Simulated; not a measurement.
# CH₇AlGaNO: trial inputs and their diagnosis

Aim: try 3 inputs for CH₇AlGaNO as typed, read how each ends, and find what has to change.

Program: an electronic-structure code, Gaussian basis. Level of theory: the settings change from run to run. These are calculated values, not measurements.

## Step 1: The relaxed structure

The structure was relaxed beforehand with PBE0-D4 in a triple-zeta def2 set.

SMILES `N[CH2][Al]([OH])[GaH2]`, 12 atoms, charge 0, spin multiplicity 1.

Atoms are counted from 1 here; the program's logs count them from 0.

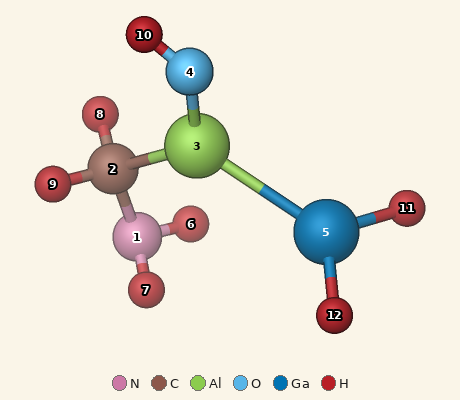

The geometry (colours as in the key); atoms are numbered from 1 in the order of the file.

Coordinates:

```mol
CH7AlGaNO
  3D, bonds by distance, orders not assigned

 12 11  0  0  0  0  0  0  0  0999 V2000
   -0.6258   -0.8796    1.6929 N   0  0
    0.3612    0.1924    1.4580 C   0  0
    0.5510    0.6409   -0.4625 Al  0  0
    1.5970    1.8263   -1.0976 O   0  0
   -0.8530   -0.6250   -2.1299 Ga  0  0
   -1.5449   -0.6169    1.3574 H   0  0
   -0.3693   -1.7321    1.2093 H   0  0
    0.0639    1.0631    2.0538 H   0  0
    1.3135   -0.1207    1.9013 H   0  0
    2.1847    2.3800   -0.5859 H   0  0
   -2.2949   -0.1561   -2.5826 H   0  0
   -0.3834   -1.9723   -2.8140 H   0  0
  1  2  8  0
  2  3  8  0
  3  4  8  0
  3  5  8  0
  1  6  8  0
  1  7  8  0
  2  8  8  0
  2  9  8  0
  4 10  8  0
  5 11  8  0
  5 12  8  0
M  END
```

## Step 2: Try 1

in.yaml reads:

```yaml
crystal:
  periodic: [false, false, false]
  atoms:
    - {symbol: N, position_ang: [-1.182668, -1.662266, 3.199153]}
    - {symbol: C, position_ang: [0.682539, 0.363609, 2.755183]}
    - {symbol: Al, position_ang: [1.041259, 1.211195, -0.874071]}
    - {symbol: O, position_ang: [3.017963, 3.451188, -2.074143]}
    - {symbol: Ga, position_ang: [-1.611897, -1.181058, -4.024980]}
    - {symbol: H, position_ang: [-2.919443, -1.165773, 2.565021]}
    - {symbol: H, position_ang: [-0.697899, -3.273166, 2.285296]}
    - {symbol: H, position_ang: [0.120718, 2.008947, 3.881072]}
    - {symbol: H, position_ang: [2.482221, -0.228007, 3.592877]}
    - {symbol: H, position_ang: [4.128456, 4.497557, -1.107170]}
    - {symbol: H, position_ang: [-4.336746, -0.295066, -4.880458]}
    - {symbol: H, position_ang: [-0.724539, -3.727178, -5.317762]}
basis:
  gaussian: {orbitals: aug-pcseg-2, final_grid: {core_spheres: 20, valence_spheres: 16, degree: 47}}
magnetization: {spin_polarized: true, initial_magnetization: 2}
hamiltonian: {xc: {name: SPW92}}
```

The run is started by

```console
dft run in.yaml --threads 4 --pin off --events-out ev --progress --plain --max-ram 10444MiB
```

What it wrote:

```text
Functional definition: SPW92
  name "SPW92"
  cite "Dirac, Proc. Camb. Phil. Soc. 26, 376 (1930) doi:10.1017/S0305004100016108"
  cite "Slater, Phys. Rev. 81, 385 (1951) doi:10.1103/PhysRev.81.385"
  cite "Perdew & Wang, Phys. Rev. B 45, 13244 (1992) doi:10.1103/PhysRevB.45.13244"
  exchange = slater_x
  correlation = pw_c
1770 factors; their error is unknown
mean field evaluation 1: about -63419.5904 eV, gradient 9.8e1 eV
mean field evaluation 2: about -61840.4819 eV, gradient 2.1e2 eV
mean field evaluation 4: about -62666.6225 eV, gradient 1.6e2 eV
mean field evaluation 8: about -63484.2197 eV, gradient 1.6e0 eV
mean field evaluation 16: about -63484.7147 eV, gradient 3.2e-1 eV
mean field evaluation 32: about -63484.8057 eV, gradient 1.6e-2 eV
mean field evaluation 64: about -63484.6719 eV, gradient 1.7e-1 eV
mean field evaluation 96: about -63484.1527 eV, gradient 1.9e-1 eV
mean field evaluation 128: about -63480.2152 eV, gradient 1.5e1 eV
mean field evaluation 160: about -63483.2283 eV, gradient 7.5e0 eV
mean field evaluation 192: about -63484.3393 eV, gradient 1.5e0 eV
mean field evaluation 224: about -63484.7880 eV, gradient 7.2e-1 eV
Error: SIGTERM received: run cancelled behind 235 evaluations of the mean field
```

It took 91 s on 4 threads of AMD EPYC 7B13, shared host.

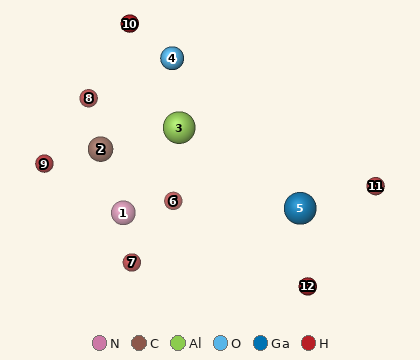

The geometry of this input.

Diagnosis: Time ran out. The coordinates are in bohr but typed as ångström. The shortest distance is 1.81 Å (O4–H10), against 0.96 Å in the relaxed molecule. It also asks for charge 0 and multiplicity 3, another species or state than the molecule above. To mend it, take the coordinates from the file in ångström, and set charge and spin to those of the species named.

## Step 3: Try 2

in.yaml reads:

```yaml
crystal:
  periodic: [false, false, false]
  atoms:
    - {symbol: N, position_ang: [-0.688208, -0.924535, 1.742214]}
    - {symbol: C, position_ang: [0.433325, 0.223945, 1.450851]}
    - {symbol: Al, position_ang: [0.527340, 0.644815, -0.306329]}
    - {symbol: O, position_ang: [1.442387, 1.812777, -1.163792]}
    - {symbol: Ga, position_ang: [-0.974111, -0.610617, -2.164891]}
    - {symbol: H, position_ang: [-1.627903, -0.618538, 1.311599]}
    - {symbol: H, position_ang: [-0.366756, -1.648942, 1.289706]}
    - {symbol: H, position_ang: [0.081670, 1.055246, 2.125892]}
    - {symbol: H, position_ang: [1.437047, -0.116226, 1.880979]}
    - {symbol: H, position_ang: [2.045589, 2.471362, -0.567509]}
    - {symbol: H, position_ang: [-2.328273, -0.229323, -2.646079]}
    - {symbol: H, position_ang: [-0.392667, -1.974496, -2.845100]}
basis:
  gaussian: {orbitals: aug-pcseg-2}
total_charge: 4
magnetization: {spin_polarized: true, initial_magnetization: 0}
hamiltonian: {xc: {name: PBEsol}}
```

Launched as before.

What it wrote, cut to the lines that bear on the results:

```text
Functional definition: PBEsol
  name "PBEsol"
  cite "Perdew et al., Phys. Rev. Lett. 100, 136406 (2008) doi:10.1103/PhysRevLett.100.136406"
  cite "Perdew, Burke & Ernzerhof, Phys. Rev. Lett. 77, 3865 (1996) doi:10.1103/PhysRevLett.77.3865"
  parent pbesol
[...]
1770 factors; their error is unknown
[...]
mean field -63513.22254781 eV, -2334.0678778237 hartree, gradient 2.4e-5 eV, S^2 1.605515; 10 other end points of the search recorded, 0 dependent functions left out
reference -63513.22261390 eV, -2334.0678802521 hartree; 34, 34 occupied and 374, 374 virtual orbitals, 1770 factors
Total energy: -63513.22261390 eV, -2334.0678802521 hartree
```

Wall time 85 s (4 threads of AMD EPYC 7B13, shared host); peak memory 2.9 GiB.

What is wrong: It ended without an error, which proves nothing about the input. The charge is far from anything that the molecule holds. Its coordinates are also moved off the relaxed structure (shortest distance 0.91 Å, against 0.96 Å), and have to be restored too. It asks for charge +4; the species has 0. Its energy belongs to another ion. To mend it, type the charge that the molecule really has.

## Step 4: Try 3

in.yaml reads:

```yaml
crystal:
  periodic: [false, false, false]
  atoms:
    - {symbol: N, position_ang: [-0.625841, -0.879633, 1.692918]}
    - {symbol: C, position_ang: [0.361184, 0.192413, 1.457979]}
    - {symbol: Al, position_ang: [0.551010, 0.640937, -0.462538]}
    - {symbol: O, position_ang: [1.597037, 1.826289, -1.097589]}
    - {symbol: Ga, position_ang: [-0.852979, -0.624989, -2.129927]}
    - {symbol: H, position_ang: [-1.544902, -0.616900, 1.357350]}
    - {symbol: H, position_ang: [-0.369312, -1.732084, 1.209326]}
    - {symbol: H, position_ang: [0.063881, 1.063088, 2.053774]}
    - {symbol: H, position_ang: [1.313534, -0.120656, 1.901268]}
    - {symbol: H, position_ang: [2.184684, 2.380004, -0.585889]}
    - {symbol: H, position_ang: [-2.294906, -0.156142, -2.582626]}
    - {symbol: H, position_ang: [-0.383409, -1.972337, -2.814038]}
basis:
  gaussian: {orbitals: aug-cc-pVDZ}
total_charge: -2
magnetization: {spin_polarized: true, initial_magnetization: 0}
hamiltonian: {xc: {name: BHLYP}, pseudopotentials: {relativity: none}}
accuracy: high
output: {forces: true}
```

Same command.

What it wrote, cut to the lines that bear on the results:

```text
Functional definition: BHLYP
  name "BHLYP"
  cite "Becke, J. Chem. Phys. 98, 1372 (1993) doi:10.1063/1.464304"
  cite "Becke, Phys. Rev. A 38, 3098 (1988) doi:10.1103/PhysRevA.38.3098"
  cite "Lee, Yang & Parr, Phys. Rev. B 37, 785 (1988) doi:10.1103/PhysRevB.37.785"
[...]
3860 factors; integrals over basis functions are off by at most 3.9e-9 eV
[...]
mean field -63658.08248521 eV, -2339.3913823336 hartree, gradient 3.4e-8 eV, S^2 0.978724; 10 other end points of the search recorded, 0 dependent functions left out
[...]
reference -63658.08249859 eV, -2339.3913828252 hartree; 37, 37 occupied and 158, 158 virtual orbitals, 3860 factors
Total energy: -63658.08249859 eV, -2339.3913828252 hartree
Atom 0 at    -0.625841    -0.879633     1.692918 Å, force    -0.116873    -0.196408     0.561390 eV/Å
Atom 1 at     0.361184     0.192413     1.457979 Å, force     0.121493     0.099501     0.216762 eV/Å
Atom 2 at     0.551010     0.640937    -0.462538 Å, force    -0.764612    -0.735732    -0.557297 eV/Å
Atom 3 at     1.597037     1.826289    -1.097589 Å, force     0.815353     0.848133     0.096304 eV/Å
Atom 4 at    -0.852979    -0.624989    -2.129927 Å, force     0.100969     0.081655     0.202193 eV/Å
Atom 5 at    -1.544902    -0.616900     1.357350 Å, force     0.293879    -0.145185    -0.181448 eV/Å
Atom 6 at    -0.369312    -1.732084     1.209326 Å, force    -0.179902     0.305322    -0.121780 eV/Å
Atom 7 at     0.063881     1.063088     2.053774 Å, force     0.010867     0.002347     0.025897 eV/Å
Atom 8 at     1.313534    -0.120656     1.901268 Å, force     0.004802     0.007737     0.026046 eV/Å
Atom 9 at     2.184684     2.380004    -0.585889 Å, force    -0.187260    -0.185830    -0.088058 eV/Å
Atom 10 at    -2.294906    -0.156142    -2.582626 Å, force    -0.155188     0.060115    -0.077598 eV/Å
Atom 11 at    -0.383409    -1.972337    -2.814038 Å, force     0.056472    -0.141656    -0.102411 eV/Å
Dipole moment:    -1.749562    -1.748565    -0.757474 e Å
```

Wall time 83 s (4 threads of AMD EPYC 7B13, shared host); peak memory 1.9 GiB.

Diagnosis: The run converged, but a converged run isn't a right one. The charge is far from anything that the molecule holds. It asks for charge -2; the species has 0. Its energy belongs to another ion. Cure: type the charge that the molecule really has.

## Step 5: Summary

| try | level | ended | cause | time |
| --- | --- | --- | --- | --- |
| 1 | SPW92/aug-pcseg-2 | timeout | the coordinates are in bohr but typed as ångström | 91 s |
| 2 | PBEsol/aug-pcseg-2 | converged | the charge is far from anything that the molecule holds | 85 s |
| 3 | BHLYP/aug-cc-pVDZ | converged | the charge is far from anything that the molecule holds | 83 s |

**Reading.** 1 timeout, 2 converged. The dangerous case is the input that converges on a wrong geometry, charge, spin, basis or grid: often only a look at the input shows it.
